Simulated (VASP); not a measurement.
# Single-point calculation, with input and output: Si (part 1 of 2)

System: Si (defect cell, 53 atoms in the cell).
Method: Kohn-Sham DFT of a periodic cell, LDA, VASP PAW LDA potentials, recommended, no spin polarisation (VASP 6.6.1).

The structure derives from a Materials Project entry. It belongs to a series of runs on one base structure; here: grid = ENCUT=350 dk=1.6 cell=3x3x3 ISMEAR=0 SIGMA=0.05 LREAL=Auto EDIFF=1e-06.

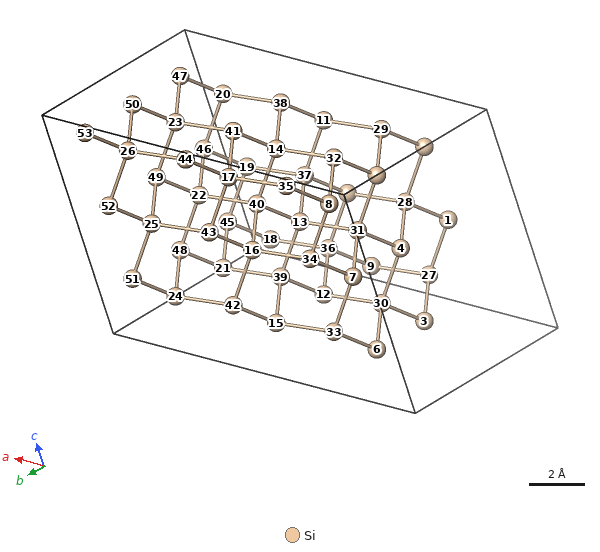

*The structure (ball-and-stick view of the cell of the calculation, seen at an oblique angle; atoms are numbered from 1 in the order of the input).*

## INCAR
```
SYSTEM = Si
ALGO = Fast
EDIFF = 1E-6
ENCUT = 350
GGA = CA
ISIF = 2
ISMEAR = 0
KPAR = 1
LASPH = .TRUE.
LCHARG = .FALSE.
LREAL = Auto
LWAVE = .FALSE.
NBANDS = 123
NCORE = 2
NELM = 120
PREC = Accurate
SIGMA = 0.05
```

## KPOINTS
```
k-points
0
G
  1 1 1
  0 0 0
```

## POSCAR
```
Si
1.0
    0.0000000000      8.1655535595      8.1655535595
    8.1655535595      0.0000000000      8.1655535595
    8.1655535595      8.1655535595      0.0000000000
Si
53
Direct
    0.1666666667      0.1666666667      0.5000000000
    0.1666666667      0.1666666667      0.8333333333
    0.1666666667      0.5000000000      0.1666666667
    0.1666666667      0.5000000000      0.5000000000
    0.1666666667      0.5000000000      0.8333333333
    0.1666666667      0.8333333333      0.1666666667
    0.1666666667      0.8333333333      0.5000000000
    0.1666666667      0.8333333333      0.8333333333
    0.5000000000      0.1666666667      0.1666666667
    0.5000000000      0.1666666667      0.5000000000
    0.5000000000      0.1666666667      0.8333333333
    0.5000000000      0.5000000000      0.1666666667
    0.5000000000      0.5000000000      0.5000000000
    0.5000000000      0.5000000000      0.8333333333
    0.5000000000      0.8333333333      0.1666666667
    0.5000000000      0.8333333333      0.5000000000
    0.5000000000      0.8333333333      0.8333333333
    0.8333333333      0.1666666667      0.1666666667
    0.8333333333      0.1666666667      0.5000000000
    0.8333333333      0.1666666667      0.8333333333
    0.8333333333      0.5000000000      0.1666666667
    0.8333333333      0.5000000000      0.5000000000
    0.8333333333      0.5000000000      0.8333333333
    0.8333333333      0.8333333333      0.1666666667
    0.8333333333      0.8333333333      0.5000000000
    0.8333333333      0.8333333333      0.8333333333
    0.2500000000      0.2500000000      0.2500000000
    0.2500000000      0.2500000000      0.5833333333
    0.2500000000      0.2500000000      0.9166666667
    0.2500000000      0.5833333333      0.2500000000
    0.2500000000      0.5833333333      0.5833333333
    0.2500000000      0.5833333333      0.9166666667
    0.2500000000      0.9166666667      0.2500000000
    0.2500000000      0.9166666667      0.5833333333
    0.2500000000      0.9166666667      0.9166666667
    0.5833333333      0.2500000000      0.2500000000
    0.5833333333      0.2500000000      0.5833333333
    0.5833333333      0.2500000000      0.9166666667
    0.5833333333      0.5833333333      0.2500000000
    0.5833333333      0.5833333333      0.5833333333
    0.5833333333      0.5833333333      0.9166666667
    0.5833333333      0.9166666667      0.2500000000
    0.5833333333      0.9166666667      0.5833333333
    0.5833333333      0.9166666667      0.9166666667
    0.9166666667      0.2500000000      0.2500000000
    0.9166666667      0.2500000000      0.5833333333
    0.9166666667      0.2500000000      0.9166666667
    0.9166666667      0.5833333333      0.2500000000
    0.9166666667      0.5833333333      0.5833333333
    0.9166666667      0.5833333333      0.9166666667
    0.9166666667      0.9166666667      0.2500000000
    0.9166666667      0.9166666667      0.5833333333
    0.9166666667      0.9166666667      0.9166666667
```

Run as:
```bash
cat potpaw_LDA.64/Si/POTCAR > POTCAR
mpirun -np 4 vasp_std > vasp.out
```

## OSZICAR
```
N       E                     dE             d eps       ncg     rms          rms(c)
DAV:   1     0.451874748554E+03    0.45187E+03   -0.64704E+04   248   0.103E+03
DAV:   2    -0.244901527275E+03   -0.69678E+03   -0.66504E+03   304   0.173E+02
DAV:   3    -0.303631309329E+03   -0.58730E+02   -0.57958E+02   320   0.437E+01
DAV:   4    -0.305224363631E+03   -0.15931E+01   -0.15773E+01   320   0.881E+00
DAV:   5    -0.305289762876E+03   -0.65399E-01   -0.64626E-01   320   0.149E+00    0.264E+01
RMM:   6    -0.298936719764E+03    0.63530E+01   -0.49937E+00   253   0.361E+00    0.158E+01
RMM:   7    -0.296332924486E+03    0.26038E+01   -0.61920E+00   261   0.449E+00    0.273E+00
RMM:   8    -0.296418721952E+03   -0.85797E-01   -0.10639E+00   284   0.206E+00    0.974E-01
RMM:   9    -0.296423866157E+03   -0.51442E-02   -0.16507E-01   304   0.947E-01    0.468E-01
RMM:  10    -0.296425436000E+03   -0.15698E-02   -0.34871E-02   304   0.397E-01    0.241E-01
RMM:  11    -0.296426412116E+03   -0.97612E-03   -0.78320E-03   301   0.220E-01    0.127E-01
RMM:  12    -0.296426565155E+03   -0.15304E-03   -0.21257E-03   317   0.839E-02    0.801E-02
RMM:  13    -0.296426709947E+03   -0.14479E-03   -0.81634E-04   289   0.493E-02    0.512E-02
RMM:  14    -0.296426598068E+03    0.11188E-03   -0.34825E-04   287   0.318E-02    0.126E-02
RMM:  15    -0.296426608918E+03   -0.10850E-04   -0.11537E-04   316   0.175E-02    0.787E-03
RMM:  16    -0.296426610444E+03   -0.15259E-05   -0.22194E-05   277   0.785E-03    0.456E-03
RMM:  17    -0.296426610541E+03   -0.96868E-07   -0.76902E-06   211   0.369E-03
   1 F= -.29642661E+03 E0= -.29638688E+03  d E =-.794594E-01
```

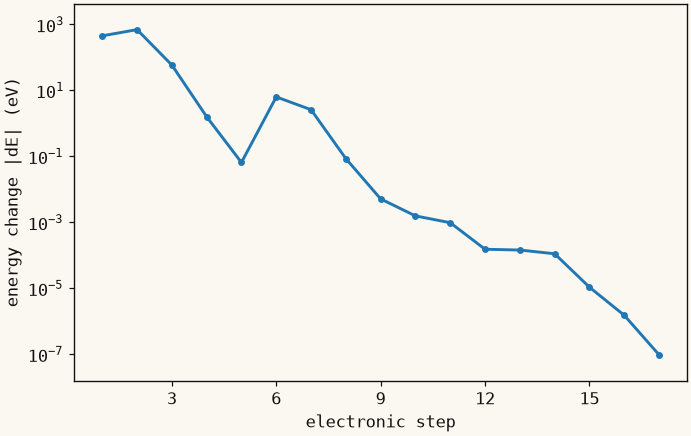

*Convergence of the self-consistent field: energy change |dE| against the electronic step.*

It takes 17 electronic steps. The density is held fixed in the first few steps, and dE rises again when its update begins.

## Parts of OUTCAR
```
SYSTEM = Si
   EDIFF = 1E-6
   ENCUT = 350
   GGA = CA
   ISIF = 2
   ISMEAR = 0
   LASPH = .TRUE.
   LREAL = Auto
   NELM = 120
   PREC = Accurate

 Found      1 irreducible k-points:

 Following reciprocal coordinates:
            Coordinates               Weight
  0.000000  0.000000  0.000000      1.000000
   k-points           NKPTS =      1   k-points in BZ     NKDIM =      1   number of bands    NBANDS=    124
   number of dos      NEDOS =    301   number of ions     NIONS =     53
   total plane-waves  NPLWV = 343000
   dimension x,y,z NGX =    70 NGY =   70 NGZ =   70
   dimension x,y,z NGXF=   140 NGYF=  140 NGZF=  140
   ions per type =              53
   NGX,Y,Z   is equivalent  to a cutoff of  10.08, 10.08, 10.08 a.u.
   NGXF,Y,Z  is equivalent  to a cutoff of  20.15, 20.15, 20.15 a.u.
 SYSTEM =  Si
   PREC   = accura    normal or accurate (medium, high low for compatibility)
   ISTART =      0    job   : 0-new  1-cont  2-samecut
   ICHARG =      2    charge: 1-file 2-atom 10-const
   ISPIN  =      1    spin polarized calculation?
   LNONCOLLINEAR =      F non collinear calculations
   LSORBIT =      F    spin-orbit coupling
   LASPH  =      T    aspherical Exc in radial PAW
   ENCUT  =  350.0 eV  25.72 Ry    5.07 a.u.  17.62 17.62 17.62*2*pi/ulx,y,z
   NELM   =    120;   NELMIN=  2; NELMDL= -5     # of ELM steps
   EDIFF  = 0.1E-05   stopping-criterion for ELM
   LREAL  =      T    real-space projection
   EDIFFG = 0.1E-04   stopping-criterion for IOM
   NSW    =      0    number of steps for IOM
   IBRION =     -1    ionic relax: 0-MD 1-quasi-New 2-CG
   NFREE  =      0    steps in history (QN), initial steepest desc. (CG)
   ISIF   =      2    stress and relaxation
   ISYM   =      2    0-nonsym 1-usesym 2-fastsym
   POTIM  = 0.5000    time-step for ionic-motion
   TEBEG  =    0.0;   TEEND  =   0.0 temperature during run
   PSTRESS=    0.0 pullay stress
   NELECT =     212.0000    total number of electrons
   NUPDOWN=      -1.0000    fix difference up-down
   EMIN   =  10.00;   EMAX   =-10.00  energy-range for DOS
   EFERMI =   0.00;   METHOD = LEGACY
   ISMEAR =     0;   SIGMA  =   0.05  broadening in eV -4-tet -1-fermi 0-gaus
   EFERMI_NEDOS =   21; number of points for ismear=-14 and -15
   IALGO  =     68    algorithm
   IMIX   =      4    mixing-type and parameters
     AMIX     =   0.40;   BMIX     =  1.00
     AMIX_MAG =   1.60;   BMIX_MAG =  1.00
  volume/ion in A,a.u.               =      20.55       138.65
  Fermi-wavevector in a.u.,A,eV,Ry     =   0.948836  1.793040 12.249186  0.900290
  Thomas-Fermi vector in A             =   2.077062
   LORBIT       =      0    0 simple, 1 ext, 2 COOP (PROOUT), +10 PAW based schemes
   GGA     = CA    functional components
   LHFCALC =     F    Hartree Fock is set to
   AEXX    =    0.0000 exact exchange contribution
   IVDW    =     0    specifies the selected vdW correction
   LEPSILON=     F    determine dielectric tensor
   LRPA    =     F    only Hartree local field effects (RPA)
 non-spin polarized calculation
 RMM-DIIS sequential band-by-band and
 Gauss-broadening in eV      SIGMA  =   0.05
  energy-cutoff  :      350.00
  volume of cell :     1088.90
 maximum number of plane-waves:     16361
 NGX is ok and might be reduce to    70
   NGX = 35   NGY = 35   NGZ = 35

 number of electron     212.0000000 magnetization

 Free energy of the ion-electron system (eV)
  ---------------------------------------------------
  ext. energy  EPLUGINS =         0.00000000
  ---------------------------------------------------
  free energy    TOTEN  =      -296.42661054 eV

  energy without entropy =     -296.34715111  energy(sigma->0) =     -296.38688083

 E-fermi :   6.1295     XC(G=0):  -9.4785     alpha+bet :-11.7791

 val. band max:        5.3882501034   @ k =   0.0000   0.0000   0.0000
 cond. band min:       6.1451765474   @ k =   0.0000   0.0000   0.0000
 fundamental gap:      0.7569264441
 Fermi energy:         6.1294927769

 k-point     1 :       0.0000    0.0000    0.0000
  band No.  band energies     occupation
      1      -6.2852      2.00000
      2      -4.9962      2.00000
      3      -4.9962      2.00000
      4      -4.9962      2.00000
      5      -4.9723      2.00000
      6      -4.9112      2.00000
      7      -4.9112      2.00000
      8      -4.9112      2.00000
      9      -4.6955      2.00000
     10      -4.4480      2.00000
     11      -4.4480      2.00000
     12      -4.4099      2.00000
     13      -4.4099      2.00000
     14      -4.4099      2.00000
     15      -4.0201      2.00000
     16      -3.0915      2.00000
     17      -3.0915      2.00000
     18      -3.0779      2.00000
     19      -3.0779      2.00000
     20      -3.0779      2.00000
     21      -3.0539      2.00000
     22      -3.0539      2.00000
     23      -3.0539      2.00000
     24      -3.0327      2.00000
     25      -3.0327      2.00000
     26      -3.0327      2.00000
     27      -2.1446      2.00000
     28      -1.1720      2.00000
     29      -1.1720      2.00000
     30      -1.1720      2.00000
     31      -1.1699      2.00000
     32      -1.1699      2.00000
     33      -1.1402      2.00000
     34      -1.1402      2.00000
     35      -1.1402      2.00000
     36      -1.0725      2.00000
     37      -1.0725      2.00000
     38      -1.0725      2.00000
     39      -0.3303      2.00000
     40       0.2419      2.00000
     41       0.2544      2.00000
     42       0.2544      2.00000
     43       0.2544      2.00000
     44       0.3555      2.00000
     45       0.3555      2.00000
     46       0.3555      2.00000
     47       0.4645      2.00000
     48       0.5838      2.00000
     49       0.5838      2.00000
     50       0.6543      2.00000
     51       0.6543      2.00000
     52       0.6543      2.00000
     53       1.1393      2.00000
     54       1.1427      2.00000
     55       1.1427      2.00000
     56       1.1427      2.00000
     57       1.1788      2.00000
     58       1.1788      2.00000
     59       1.1950      2.00000
     60       1.1950      2.00000
     61       1.1950      2.00000
     62       1.4373      2.00000
     63       1.4373      2.00000
     64       1.4373      2.00000
     65       3.1584      2.00000
     66       3.1584      2.00000
     67       3.1584      2.00000
     68       3.1707      2.00000
     69       3.1707      2.00000
     70       3.1707      2.00000
     71       3.1844      2.00000
     72       3.1844      2.00000
     73       3.1844      2.00000
     74       3.2718      2.00000
     75       3.3353      2.00000
     76       3.3353      2.00000
     77       3.3353      2.00000
     78       3.4724      2.00000
     79       3.4724      2.00000
     80       3.4724      2.00000
     81       3.4828      2.00000
     82       3.4924      2.00000
     83       3.4924      2.00000
     84       3.4947      2.00000
     85       3.4947      2.00000
     86       3.4947      2.00000
     87       3.9368      2.00000
     88       3.9368      2.00000
     89       3.9368      2.00000
     90       4.5681      2.00000
     91       4.5681      2.00000
     92       4.5681      2.00000
     93       4.5695      2.00000
     94       4.5695      2.00000
     95       4.6138      2.00000
     96       4.6138      2.00000
     97       4.6138      2.00000
     98       4.6242      2.00000
     99       4.6242      2.00000
    100       4.6242      2.00000
    101       4.6268      2.00000
    102       4.6268      2.00000
    103       5.3882      2.00000
    104       5.3882      2.00000
    105       5.3883      2.00000
    106       6.1452      0.65733
    107       6.1452      0.65733
    108       6.1452      0.65727
    109       6.2163      0.01403
    110       6.2163      0.01403
    111       6.2986      0.00000
    112       6.4472      0.00000
    113       6.4472      0.00000
    114       6.4472      0.00000
    115       7.0236      0.00000
    116       7.0268      0.00000
    117       7.0361      0.00000
    118       7.0473      0.00000
 [bands above 118 left out]

------------------------ aborting loop because EDIFF is reached ----------------------------------------
```
